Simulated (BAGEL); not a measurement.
# HF/6-31G(d) (density fitting with qzvpp-jkfit, spherical functions) run of C2H6S (dimethyl sulfide)

What is the vertical ionisation energy of C2H6S (dimethyl sulfide) at HF/6-31G* (density fitting with qzvpp-jkfit, spherical functions)? 

The results are computed with BAGEL 1.2.2.

**The experiment to reproduce.**

NIST CCCBDB quotes, for the gas: dipole moment 1.5 D.

The runs below are set against these values where they give the same quantity.

## (1) Starting point

The species is C2H6S (9 atoms), meant as a singlet with charge 0. SMILES: `CSC`. The shape is that of a PBE0-D4/def2-TZVP optimisation.

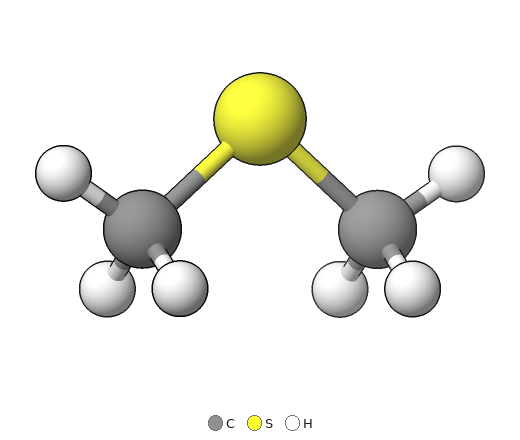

The structure, seen from a chosen angle (carbon grey, sulfur yellow, hydrogen white).

## (2) A single-point energy at HF/6-31G(d) (density fitting with qzvpp-jkfit, spherical functions)

Input file job.json:

```json
{ "bagel": [

{
  "title": "molecule",
  "basis": "6-31gs.json",
  "df_basis": "qzvpp-jkfit",
  "angstrom": true,
  "geometry": [
    { "atom": "C", "xyz": [   -0.474900,    1.046900,   -0.732500 ] },
    { "atom": "S", "xyz": [    0.826500,   -0.185400,   -0.836000 ] },
    { "atom": "C", "xyz": [    0.522600,   -1.063400,    0.700100 ] },
    { "atom": "H", "xyz": [   -1.461300,    0.579200,   -0.706700 ] },
    { "atom": "H", "xyz": [   -0.404700,    1.666000,   -1.627400 ] },
    { "atom": "H", "xyz": [   -0.347400,    1.684100,    0.145100 ] },
    { "atom": "H", "xyz": [   -0.474300,   -1.508800,    0.710500 ] },
    { "atom": "H", "xyz": [    1.262800,   -1.861300,    0.767400 ] },
    { "atom": "H", "xyz": [    0.639300,   -0.403800,    1.562500 ] }
  ]
},
{
  "title": "hf"
},
{
  "title": "print",
  "file": "orbitals.molden",
  "orbitals": true
}

]}
```

The basis set 6-31G* is read from a file made from the Basis Set Exchange's data (not shown).

On the command line:

```bash
$ BAGEL_NUM_THREADS=1 BAGEL job.json > job.out
```

Log:

```text
* using 1 threads per process

  ===============================================================
  ===============================================================

  *** Geometry ***

  { "atom" : "C", "xyz" : [     -0.897431,      1.978354,     -1.384224 ] },
  { "atom" : "S", "xyz" : [      1.561859,     -0.350355,     -1.579811 ] },
  { "atom" : "C", "xyz" : [      0.987571,     -2.009535,      1.322997 ] },
  { "atom" : "H", "xyz" : [     -2.761457,      1.094529,     -1.335469 ] },
  { "atom" : "H", "xyz" : [     -0.764772,      3.148284,     -3.075340 ] },
  { "atom" : "H", "xyz" : [     -0.656491,      3.182488,      0.274199 ] },
  { "atom" : "H", "xyz" : [     -0.896297,     -2.851219,      1.342650 ] },
  { "atom" : "H", "xyz" : [      2.386346,     -3.517347,      1.450176 ] },
  { "atom" : "H", "xyz" : [      1.208102,     -0.763071,      2.952697 ] },

  Number of auxiliary basis functions:      386

  Since a DF basis is specified, we compute 2- and 3-index integrals:
    o Being stored without compression. Storage requirement is 0.010 GB

  Number of basis functions:       58
  Number of electrons      :       34

    * METHOD: MOLECULE                             0.14

  *** RHF ***

  === Nuclear Repulsion ===
   111.3970658976

      * DIIS with orbital gradients will be used.

  === RHF iteration (6-31gs.json) ===
      0       -476.67259490          0.01369361           0.03
      1       -476.72677644          0.00415214           0.03
      2       -476.73189993          0.00159864           0.03
      3       -476.73270877          0.00015756           0.03
      4       -476.73272097          0.00003600           0.03
      5       -476.73272188          0.00000745           0.03
      6       -476.73272192          0.00000204           0.03
      7       -476.73272192          0.00000056           0.03
      8       -476.73272192          0.00000013           0.03
      9       -476.73272192          0.00000004           0.03
     10       -476.73272192          0.00000002           0.03
     11       -476.73272192          0.00000000           0.03
    * SCF iteration converged.

    * Permanent dipole moment:
           (    0.476412,    -0.105115,    -0.486570) a.u.

    * METHOD: HF                                   0.44

    * METHOD: PRINT                                0.01

  ===============================================================
```

Run time: 0.73 s. Hardware: 1 thread of Arm Neoverse V1, shared host.

## (3) The doublet cation

Input file job.json:

```json
{ "bagel" : [

{
  "title" : "molecule",
  "basis" : "6-31gs.json",
  "df_basis" : "qzvpp-jkfit",
  "angstrom" : "true",
  "geometry" : [
    { "atom" : "C", "xyz" : [   -0.474900,    1.046900,   -0.732500 ] },
    { "atom" : "S", "xyz" : [    0.826500,   -0.185400,   -0.836000 ] },
    { "atom" : "C", "xyz" : [    0.522600,   -1.063400,    0.700100 ] },
    { "atom" : "H", "xyz" : [   -1.461300,    0.579200,   -0.706700 ] },
    { "atom" : "H", "xyz" : [   -0.404700,    1.666000,   -1.627400 ] },
    { "atom" : "H", "xyz" : [   -0.347400,    1.684100,    0.145100 ] },
    { "atom" : "H", "xyz" : [   -0.474300,   -1.508800,    0.710500 ] },
    { "atom" : "H", "xyz" : [    1.262800,   -1.861300,    0.767400 ] },
    { "atom" : "H", "xyz" : [    0.639300,   -0.403800,    1.562500 ] }
  ]
},
{ "title" : "uhf", "charge" : 1, "nopen" : 1 },
{ "title" : "print", "file" : "orbitals.molden", "orbitals" : "true" }

]}
```

The basis set 6-31G* is read from a file made from the Basis Set Exchange's data (not shown).

On the command line:

```bash
$ BAGEL_NUM_THREADS=1 BAGEL job.json > job.out
```

Log:

```text
* using 1 threads per process

  ===============================================================
  ===============================================================

  *** Geometry ***

  { "atom" : "C", "xyz" : [     -0.897431,      1.978354,     -1.384224 ] },
  { "atom" : "S", "xyz" : [      1.561859,     -0.350355,     -1.579811 ] },
  { "atom" : "C", "xyz" : [      0.987571,     -2.009535,      1.322997 ] },
  { "atom" : "H", "xyz" : [     -2.761457,      1.094529,     -1.335469 ] },
  { "atom" : "H", "xyz" : [     -0.764772,      3.148284,     -3.075340 ] },
  { "atom" : "H", "xyz" : [     -0.656491,      3.182488,      0.274199 ] },
  { "atom" : "H", "xyz" : [     -0.896297,     -2.851219,      1.342650 ] },
  { "atom" : "H", "xyz" : [      2.386346,     -3.517347,      1.450176 ] },
  { "atom" : "H", "xyz" : [      1.208102,     -0.763071,      2.952697 ] },

  Number of auxiliary basis functions:      386

  Since a DF basis is specified, we compute 2- and 3-index integrals:
    o Being stored without compression. Storage requirement is 0.010 GB

  Number of basis functions:       58
  Number of electrons      :       34

    * METHOD: MOLECULE                             0.14

  *** Open-shell HF ***

  === Nuclear Repulsion ===
   111.3970658976

      * DIIS with orbital gradients will be used.

  === UHF iteration (6-31gs.json) ===
      0       -476.35380241          0.02946716           0.06
      1       -476.43702914          0.01007704           0.06
      2       -476.44781310          0.00393935           0.06
      3       -476.44981991          0.00141993           0.05
      4       -476.45038377          0.00035390           0.06
      5       -476.45043754          0.00013154           0.06
      6       -476.45045098          0.00001554           0.05
      7       -476.45045253          0.00000492           0.06
      8       -476.45045330          0.00000200           0.06
      9       -476.45045361          0.00000105           0.06
     10       -476.45045375          0.00000038           0.06
     11       -476.45045377          0.00000014           0.06
     12       -476.45045377          0.00000008           0.06
     13       -476.45045377          0.00000002           0.06
     14       -476.45045377          0.00000000           0.06
    * SCF iteration converged.

    * S^2 (UHF) is 0.7633

    * Permanent dipole moment:
           (    0.225424,    -0.049746,    -0.230238) a.u.

    * METHOD: UHF                                  0.94

    * METHOD: PRINT                                0.01

  ===============================================================
```

Wall time 1.2 s (1 thread of Arm Neoverse V1, shared host).

## (4) Outcome

At HF/6-31G* (density fitting with qzvpp-jkfit, spherical functions):

| quantity | value |
| --- | --- |
| singlet C2H6S: total energy | -476.73272 Eh |
| singlet C2H6S: dipole moment | 1.75 D |
| singlet C2H6S: HOMO energy | -9.07 eV |
| singlet C2H6S: LUMO energy | 5.36 eV |
| singlet C2H6S: HOMO–LUMO gap | 14.43 eV |
| doublet cation: total energy | -476.45045 Eh |
| doublet cation: ⟨S²⟩ | 0.763 |
| vertical ionisation energy (to the doublet cation) | 7.681 eV |

What this shows: Removing an electron at fixed nuclei costs 7.68 eV (741 kJ/mol). −ε(HOMO) before ionisation, 9.07 eV, is 1.39 eV above this ionisation energy. At HF/6-31G*: Experiment gives 1.50 D for the dipole moment (NIST CCCBDB), so the computed value is 0.25 D (17 %) too high.
